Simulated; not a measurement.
# Geometry relaxation of InP (part 1 of 2)

InP (P6₃mc, 4 atoms in the cell), computed with DFT PBE, scalar-relativistic, plane waves, PAW, no spin polarisation.

The structure was made by swapping elements on the sites of another compound; it need not be a known phase. It belongs to a series of runs on one base structure; here: B -> In on all its sites, cell and atoms relaxed. Figures and captions count atoms from 1; the log counts them from 0 in places.

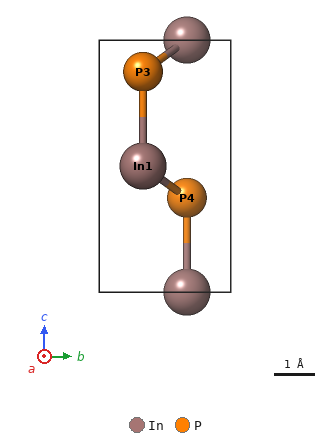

**Figure 1.** The structure as given in the input (ball-and-stick view of the cell of the calculation, along the a axis; atoms are numbered from 1 in the order of the input).

## Results in brief

```json
{"quantity": "outcome", "value": "converged"}
{"quantity": "space group (tolerance 0.01 Å)", "value": "P6₃mc (186)"}
{"quantity": "electrons treated", "value": "36"}
{"quantity": "free energy", "value": "−12707.9821 eV"}
{"quantity": "Fermi energy", "value": "6.749 eV"}
{"quantity": "gap on the k-point mesh", "value": "0.53 eV"}
{"quantity": "pressure", "value": "0.25 GPa"}
{"quantity": "final volume", "value": "105.34 Å³"}
{"quantity": "largest force (length of the vector) at the end", "value": "0.002 eV/Å"}
{"quantity": "final cell", "value": "a = 4.201 Å, b = 4.201 Å, c = 6.891 Å, α = 90.00°, β = 90.00°, γ = 120.00°"}
{"quantity": "hardware", "value": "1 thread of Arm Neoverse V1, 24 GiB of memory available, shared host"}
{"quantity": "wall time", "value": "26 s"}
{"quantity": "peak memory", "value": "0.34 GiB"}
```

## The input
```yaml
crystal:
  lattice:
    - [3.8022308842, 0.0, 0.0]
    - [-1.9011154421, 3.2928285368, 0.0]
    - [0.0, 0.0, 6.304623063]
  atoms:
    - { symbol: In, position: [0.6666666667, 0.3333333333, 0.5003791138] }
    - { symbol: In, position: [0.3333333333, 0.6666666667, 0.0003791138] }
    - { symbol: P, position: [0.6666666667, 0.3333333333, 0.8746208862] }
    - { symbol: P, position: [0.3333333333, 0.6666666667, 0.3746208862] }
basis:
  ecutwfc: 420
kpoints:
  mp_grid: { grid: [6, 6, 4] }
hamiltonian:
  xc: pbe
scf:
  occupations: { method: gaussian, width: 0.1 }
output:
  forces: true
  stress: true
  eigenvalues: true
relax:
  adjacent_minimum: "off"
  f_tol: 0.05
  max_steps: 60
  cell: { stress_tol: 0.5 }
```

Command:
```bash
dft run input.yaml --threads 1 --pin off --max-ram 2560MiB --backend cpu --events-out ev --progress --plain --runs-dir out
```

## Log
```
Engine: dft, aarch64-unknown-linux-gnu
Pseudopotentials: kind: paw
Pseudopotential: In, paw, valence charge 13, recommended cutoff 420 eV (normal), In.paw
Pseudopotential: P, paw, valence charge 5, recommended cutoff 420 eV (normal), P.paw
Functional definition: PBE
  parameter kappa = 0.804
  parameter beta = 0.06672455060314922
  exchange = pbe_x(kappa = kappa, mu = beta*pi^2/3)
  correlation = pbe_c(beta = beta)
Crystal: 4 atoms, lattice volume = 78.934 Å³
Basis set: ecut = 420 eV, 1521 PW (Γ), exchange–correlation on 54×54×90 points (8 copies of the dense FFT grid, shifted against one another)
Bands: 22, of which v1, the nominal top of the filled ones, is band 18 counted from 1 (17 counted from 0)
Symmetry: 12 space group operations
Space group: P63mc (ITA 186), of the structure as read, at distance tolerance 4.3e-5 Å
k-points: 21 of 144 (time reversal used)
Non-local potential: In, projectors of the file, l = 0: 2, l = 1: 2, l = 2: 2, l = 3: 2
Non-local potential: P, projectors of the file, l = 0: 2, l = 1: 2, l = 2: 2
PAW form: soft (Blöchl's): semilocal exchange-correlation on the pseudo side does not see the compensation charge
PAW one-centre angular grid: In, 590 points (default); XC on 64 Gauss nodes
PAW one-centre angular grid: P, 110 points (default); XC on 64 Gauss nodes
Initial density: superposition of atomic densities (neutral atoms: chi_scale 0, normalization atom), corrected by the library's trained network
Initial wavefunctions: pseudopotential atomic-orbital guess
Functional: x = pbe(κ = 0.804, μ = 0.2195149727645171), c = pbe(β = 0.06672455060314922)
SCF iter   1: F=—  HF=-12705.805140 eV  |F-HF|=—  |Δ(HF+E_count)|=         —  Δρ=1.17e-3  dr2=1.11e-3  ethr=1.77e-3  ⟨swp⟩=7.8  Hψ=2599  notcnv=0
preconditioner: auto → Resta (q_TF=auto, 2.394 Å⁻¹)  ε∞=4.1  [insulator: Δε(μ)=1.564 eV  Ē_g=14.274 eV  σ=0.100 eV  W_gap=1.00  n_scr=22 (ndim 8)  ℏωp=25.1 eV  f_vac=0.005  D(μ)=0.00/eV (n_scr^D=0)  ε∞_Penn≈4.1]
SCF iter   2: F=—  HF=-12705.805323 eV  |F-HF|=—  |Δ(HF+E_count)|=   1.83e-4  Δρ=6.68e-4  dr2=3.69e-4  ethr=3.09e-6  ⟨swp⟩=2.9  Hψ=1029  notcnv=0
SCF iter   3: F=—  HF=-12705.805310 eV  |F-HF|=—  |Δ(HF+E_count)|=   1.25e-5  Δρ=2.46e-4  dr2=2.97e-5  ethr=1.03e-6  ⟨swp⟩=2.0  Hψ=860  notcnv=0
SCF iter   4: F=—  HF=-12705.805306 eV  |F-HF|=—  |Δ(HF+E_count)|=   3.61e-6  Δρ=8.58e-5  dr2=4.03e-6  ethr=8.24e-8  ⟨swp⟩=2.0  Hψ=834  notcnv=0
SCF iter   5: F=—  HF=-12705.805310 eV  |F-HF|=—  |Δ(HF+E_count)|=   3.16e-6  Δρ=1.99e-5  dr2=3.10e-7  ethr=1.12e-8  ⟨swp⟩=2.0  Hψ=852  notcnv=0
SCF iter   6: F=-12705.805310 eV  HF=-12705.805310 eV  |F-HF|=2.32e-8  |Δ(HF+E_count)|=   2.98e-7  Δρ=4.77e-6  dr2=1.97e-8  ethr=2.78e-10  ⟨swp⟩=7.1  Hψ=2324  notcnv=0
SCF 1 converged in 6 iterations: F = -12705.805310 eV  dr2 = 1.97e-8
  greatest PAW one-centre occupation: 0.980 electrons in one spin orbital (limit 2), on the In atom at site 0 (counted from 0), in its partial waves of l = 2
relax step   1: F+E_penalty+E_count = -12705.80530994 eV  Δ(F+E_penalty+E_count) = +0.000e0 eV  max|allowed force component| = 3.242e-1 eV/Å  Δτ_max = 0.0000 Å  P = +33.889 GPa  Ω = 78.934 Å³  (6 SCF iters, dr2 threshold 1.00e-7 eV, accepted)
Crystal: 4 atoms, lattice volume = 90.924 Å³
Basis set: ecut = 420 eV, 1763 PW (Γ), exchange–correlation on 54×54×90 points (8 copies of the dense FFT grid, shifted against one another)
Initial density: handed on by an earlier stage of this run
Initial wavefunctions: those handed on with the density
iter 1 solved again at ethr=3.09e-4 eV; its pass at ethr=3.10e-3 eV (dr2=1.11e-1 eV) is discarded
SCF iter   1: F=—  HF=-12707.489751 eV  |F-HF|=—  |Δ(HF+E_count)|=         —  Δρ=8.15e-3  dr2=1.13e-1  ethr=3.09e-4  ⟨swp⟩=1.5  Hψ=3250  notcnv=0
preconditioner: auto → Resta (q_TF=auto, 2.338 Å⁻¹)  ε∞=3.9  [insulator: Δε(μ)=1.270 eV  Ē_g=13.771 eV  σ=0.100 eV  W_gap=1.00  n_scr=22 (ndim 8)  ℏωp=23.4 eV  f_vac=0.036  D(μ)=0.00/eV (n_scr^D=0)  ε∞_Penn≈3.9]
SCF iter   2: F=—  HF=-12707.461322 eV  |F-HF|=—  |Δ(HF+E_count)|=   2.84e-2  Δρ=3.56e-3  dr2=1.90e-2  ethr=3.09e-4  ⟨swp⟩=2.0  Hψ=650  notcnv=0
SCF iter   3: F=—  HF=-12707.460709 eV  |F-HF|=—  |Δ(HF+E_count)|=   6.13e-4  Δρ=1.14e-3  dr2=1.74e-3  ethr=5.29e-5  ⟨swp⟩=2.0  Hψ=625  notcnv=0
SCF iter   4: F=—  HF=-12707.462161 eV  |F-HF|=—  |Δ(HF+E_count)|=   1.45e-3  Δρ=3.22e-4  dr2=1.50e-4  ethr=4.82e-6  ⟨swp⟩=2.1  Hψ=672  notcnv=0
SCF iter   5: F=—  HF=-12707.462315 eV  |F-HF|=—  |Δ(HF+E_count)|=   1.54e-4  Δρ=9.89e-5  dr2=8.58e-6  ethr=4.16e-7  ⟨swp⟩=2.0  Hψ=846  notcnv=0
SCF iter   6: F=-12707.462334 eV  HF=-12707.462333 eV  |F-HF|=5.40e-7  |Δ(HF+E_count)|=   1.88e-5  Δρ=1.64e-5  dr2=3.36e-7  ethr=1.11e-9  ⟨swp⟩=6.8  Hψ=2661  notcnv=0
SCF 2 converged in 6 iterations: F = -12707.462334 eV  dr2 = 3.36e-7
  greatest PAW one-centre occupation: 0.980 electrons in one spin orbital (limit 2), on the In atom at site 1 (counted from 0), in its partial waves of l = 2
relax step   2: F+E_penalty+E_count = -12707.46233384 eV  Δ(F+E_penalty+E_count) = -1.657e0 eV  max|allowed force component| = 6.617e-2 eV/Å  Δτ_max = 0.0033 Å  P = +12.725 GPa  Ω = 90.924 Å³  energy of the carried Pulay correction = -4.433e-3 eV  (6 SCF iters, dr2 threshold 4.00e-7 eV, accepted)
Crystal: 4 atoms, lattice volume = 100.046 Å³
Basis set: ecut = 420 eV, 1967 PW (Γ), exchange–correlation on 54×54×90 points (8 copies of the dense FFT grid, shifted against one another)
iter 1 solved again at ethr=1.13e-4 eV; its pass at ethr=3.10e-3 eV (dr2=4.08e-2 eV) is discarded
SCF iter   1: F=—  HF=-12707.915428 eV  |F-HF|=—  |Δ(HF+E_count)|=         —  Δρ=4.63e-3  dr2=4.11e-2  ethr=1.13e-4  ⟨swp⟩=1.9  Hψ=3237  notcnv=0
preconditioner: auto → Resta (q_TF=auto, 2.301 Å⁻¹)  ε∞=3.8  [insulator: Δε(μ)=0.784 eV  Ē_g=13.357 eV  σ=0.100 eV  W_gap=1.00  n_scr=22 (ndim 8)  ℏωp=22.3 eV  f_vac=0.041  D(μ)=0.00/eV (n_scr^D=0)  ε∞_Penn≈3.8]
SCF iter   2: F=—  HF=-12707.905662 eV  |F-HF|=—  |Δ(HF+E_count)|=   9.77e-3  Δρ=2.08e-3  dr2=7.20e-3  ethr=1.13e-4  ⟨swp⟩=2.0  Hψ=597  notcnv=0
SCF iter   3: F=—  HF=-12707.905619 eV  |F-HF|=—  |Δ(HF+E_count)|=   4.38e-5  Δρ=6.82e-4  dr2=7.42e-4  ethr=2.00e-5  ⟨swp⟩=2.0  Hψ=622  notcnv=0
SCF iter   4: F=—  HF=-12707.906221 eV  |F-HF|=—  |Δ(HF+E_count)|=   6.02e-4  Δρ=2.11e-4  dr2=6.49e-5  ethr=2.06e-6  ⟨swp⟩=2.1  Hψ=668  notcnv=0
SCF iter   5: F=—  HF=-12707.906281 eV  |F-HF|=—  |Δ(HF+E_count)|=   5.96e-5  Δρ=6.96e-5  dr2=4.64e-6  ethr=1.80e-7  ⟨swp⟩=2.0  Hψ=844  notcnv=0
SCF iter   6: F=-12707.906294 eV  HF=-12707.906293 eV  |F-HF|=3.37e-7  |Δ(HF+E_count)|=   1.25e-5  Δρ=1.01e-5  dr2=1.50e-7  ethr=1.11e-9  ⟨swp⟩=6.3  Hψ=2535  notcnv=0
SCF 3 converged in 6 iterations: F = -12707.906294 eV  dr2 = 1.50e-7
  greatest PAW one-centre occupation: 0.981 electrons in one spin orbital (limit 2), on the In atom at site 1 (counted from 0), in its partial waves of l = 2
relax step   3: F+E_penalty+E_count = -12707.90629358 eV  Δ(F+E_penalty+E_count) = -4.440e-1 eV  max|allowed force component| = 1.647e-2 eV/Å  Δτ_max = 0.0043 Å  P = +3.650 GPa  Ω = 100.046 Å³  energy of the carried Pulay correction = -7.411e-3 eV  (6 SCF iters, dr2 threshold 4.00e-7 eV, accepted)
Crystal: 4 atoms, lattice volume = 104.246 Å³
Basis set: ecut = 420 eV, 1997 PW (Γ), exchange–correlation on 54×54×90 points (8 copies of the dense FFT grid, shifted against one another)
iter 1 solved again at ethr=1.92e-5 eV; its pass at ethr=3.10e-3 eV (dr2=6.90e-3 eV) is discarded
SCF iter   1: F=—  HF=-12707.961817 eV  |F-HF|=—  |Δ(HF+E_count)|=         —  Δρ=1.83e-3  dr2=6.64e-3  ethr=1.92e-5  ⟨swp⟩=2.1  Hψ=2862  notcnv=0
preconditioner: auto → Resta (q_TF=auto, 2.285 Å⁻¹)  ε∞=3.7  [insulator: Δε(μ)=0.574 eV  Ē_g=13.184 eV  σ=0.100 eV  W_gap=1.00  n_scr=22 (ndim 8)  ℏωp=21.8 eV  f_vac=0.038  D(μ)=0.00/eV (n_scr^D=0)  ε∞_Penn≈3.7]
SCF iter   2: F=—  HF=-12707.960254 eV  |F-HF|=—  |Δ(HF+E_count)|=   1.56e-3  Δρ=8.48e-4  dr2=1.24e-3  ethr=1.85e-5  ⟨swp⟩=2.0  Hψ=575  notcnv=0
SCF iter   3: F=—  HF=-12707.960245 eV  |F-HF|=—  |Δ(HF+E_count)|=   8.98e-6  Δρ=2.66e-4  dr2=1.14e-4  ethr=3.44e-6  ⟨swp⟩=2.0  Hψ=616  notcnv=0
SCF iter   4: F=—  HF=-12707.960350 eV  |F-HF|=—  |Δ(HF+E_count)|=   1.06e-4  Δρ=8.22e-5  dr2=1.04e-5  ethr=3.17e-7  ⟨swp⟩=2.7  Hψ=828  notcnv=0
SCF iter   5: F=—  HF=-12707.960360 eV  |F-HF|=—  |Δ(HF+E_count)|=   9.38e-6  Δρ=2.80e-5  dr2=8.66e-7  ethr=2.89e-8  ⟨swp⟩=2.0  Hψ=839  notcnv=0
SCF iter   6: F=-12707.960362 eV  HF=-12707.960362 eV  |F-HF|=6.37e-8  |Δ(HF+E_count)|=   2.52e-6  Δρ=4.59e-6  dr2=2.62e-8  ethr=1.11e-9  ⟨swp⟩=8.1  Hψ=2170  notcnv=0
SCF 4 converged in 6 iterations: F = -12707.960362 eV  dr2 = 2.62e-8
relax step   4: F+E_penalty+E_count = -12707.96036230 eV  Δ(F+E_penalty+E_count) = -5.407e-2 eV  max|allowed force component| = 5.889e-3 eV/Å  Δτ_max = 0.0004 Å  P = +0.671 GPa  Ω = 104.246 Å³  energy of the carried Pulay correction = -8.684e-3 eV  (6 SCF iters, dr2 threshold 4.00e-7 eV, accepted)
Crystal: 4 atoms, lattice volume = 105.339 Å³
Basis set: ecut = 420 eV, 2033 PW (Γ), exchange–correlation on 54×54×90 points (8 copies of the dense FFT grid, shifted against one another)
iter 1 solved again at ethr=1.12e-6 eV; its pass at ethr=3.10e-3 eV (dr2=4.01e-4 eV) is discarded
SCF iter   1: F=—  HF=-12707.962360 eV  |F-HF|=—  |Δ(HF+E_count)|=         —  Δρ=4.54e-4  dr2=4.01e-4  ethr=1.12e-6  ⟨swp⟩=3.3  Hψ=2879  notcnv=0
preconditioner: auto → Resta (q_TF=auto, 2.281 Å⁻¹)  ε∞=3.7  [insulator: Δε(μ)=0.528 eV  Ē_g=13.139 eV  σ=0.100 eV  W_gap=1.00  n_scr=22 (ndim 8)  ℏωp=21.7 eV  f_vac=0.036  D(μ)=0.00/eV (n_scr^D=0)  ε∞_Penn≈3.7]
SCF iter   2: F=—  HF=-12707.962269 eV  |F-HF|=—  |Δ(HF+E_count)|=   9.19e-5  Δρ=2.12e-4  dr2=7.78e-5  ethr=1.11e-6  ⟨swp⟩=2.0  Hψ=560  notcnv=0
SCF iter   3: F=—  HF=-12707.962270 eV  |F-HF|=—  |Δ(HF+E_count)|=   1.85e-6  Δρ=6.38e-5  dr2=6.56e-6  ethr=2.16e-7  ⟨swp⟩=2.0  Hψ=620  notcnv=0
SCF iter   4: F=-12707.962277 eV  HF=-12707.962276 eV  |F-HF|=4.46e-7  |Δ(HF+E_count)|=   5.89e-6  Δρ=1.41e-5  dr2=3.81e-7  ethr=1.11e-9  ⟨swp⟩=5.9  Hψ=2495  notcnv=0
SCF 5 converged in 4 iterations: F = -12707.962277 eV  dr2 = 3.81e-7
relax step   5: F+E_penalty+E_count = -12707.96227678 eV  Δ(F+E_penalty+E_count) = -1.914e-3 eV  max|allowed force component| = 2.298e-3 eV/Å  Δτ_max = 0.0004 Å  P = -0.012 GPa  Ω = 105.339 Å³  energy of the carried Pulay correction = -9.006e-3 eV  (4 SCF iters, dr2 threshold 4.00e-7 eV, accepted)
Basis set: ecut = 420 eV, 2033 PW (Γ), exchange–correlation on 60×60×96 points (8 copies of the dense FFT grid, shifted against one another)
Initial wavefunctions: pseudopotential atomic-orbital guess (no wavefunctions were taken with the density)
iter 1 solved again at ethr=9.47e-7 eV; its pass at ethr=3.10e-3 eV (dr2=3.41e-4 eV) is discarded
SCF iter   1: F=—  HF=-12707.981982 eV  |F-HF|=—  |Δ(HF+E_count)|=         —  Δρ=3.34e-4  dr2=1.32e-5  ethr=9.47e-7  ⟨swp⟩=3.0  Hψ=3563  notcnv=0
preconditioner: auto → Resta (q_TF=auto, 2.281 Å⁻¹)  ε∞=3.7  [insulator: Δε(μ)=0.527 eV  Ē_g=13.136 eV  σ=0.100 eV  W_gap=1.00  n_scr=22 (ndim 8)  ℏωp=21.7 eV  f_vac=0.034  D(μ)=0.00/eV (n_scr^D=0)  ε∞_Penn≈3.7]
SCF iter   2: F=—  HF=-12707.982097 eV  |F-HF|=—  |Δ(HF+E_count)|=   1.15e-4  Δρ=1.78e-4  dr2=3.83e-6  ethr=3.67e-8  ⟨swp⟩=2.0  Hψ=640  notcnv=0
SCF iter   3: F=—  HF=-12707.982147 eV  |F-HF|=—  |Δ(HF+E_count)|=   4.99e-5  Δρ=8.46e-6  dr2=5.30e-8  ethr=1.06e-8  ⟨swp⟩=2.3  Hψ=841  notcnv=0
SCF iter   4: F=—  HF=-12707.982147 eV  |F-HF|=—  |Δ(HF+E_count)|=   2.40e-8  Δρ=2.49e-6  dr2=8.39e-9  ethr=1.11e-11  ⟨swp⟩=7.8  Hψ=2368  notcnv=0
SCF iter   5: F=-12707.982147 eV  HF=-12707.982147 eV  |F-HF|=3.93e-9  |Δ(HF+E_count)|=   1.65e-8  Δρ=1.37e-6  dr2=2.09e-9  ethr=1.11e-11  ⟨swp⟩=4.9  Hψ=1542  notcnv=0
SCF 6 converged in 5 iterations: F = -12707.982147 eV  dr2 = 2.09e-9
relax step   6: F+E_penalty+E_count = -12707.98214719 eV  Δ(F+E_penalty+E_count) = -1.987e-2 eV  max|allowed force component| = 2.171e-3 eV/Å  Δτ_max = 0.0000 Å  P = +0.253 GPa  Ω = 105.339 Å³  stress off target by 2.67e-1 GPa  SCF on the basis re-selected at this cell (its energy is not comparable with the rows above)  (5 SCF iters)
```
